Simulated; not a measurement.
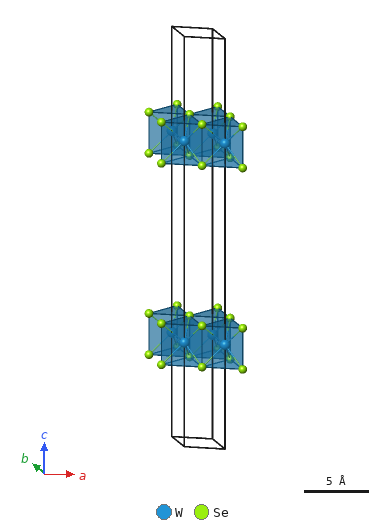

View from the side at a slight tilt, drawn as a polyhedral model. The outline marks the simulation cell. Some neighbours outside the box are added.

WSe$_{2}$, a = 3.27 Å, b = 3.27 Å, c = 33.32 Å, α = 90.00°, β = 90.00°, γ = 120.00°.

Setup: DFT PBEsol, scalar-relativistic, plane waves, PAW; wavefunction cutoff 420 eV, k-points on a 12×12×1 grid, Gaussian smearing of 0.05 eV, no spin polarisation.

### Classify it as metallic or gapped, with the value.

A semiconductor at this level, with a gap of 1.69 eV on the k-mesh (the true edges may lie between mesh points, so the gap can be somewhat smaller).

Source of the structure: a structure listed in the Materials Project. This is the structure after a relaxation with the program, DFT PBEsol, scalar-relativistic, plane waves, PAW.

The PBEsol cell relaxation behind this (6 atoms in its input) needed 21 s of wall time on 2 threads of Intel Xeon Platinum 8488C (Sapphire Rapids), with a peak memory of 0.75 GiB. The host was shared with other jobs. The program was a development build.
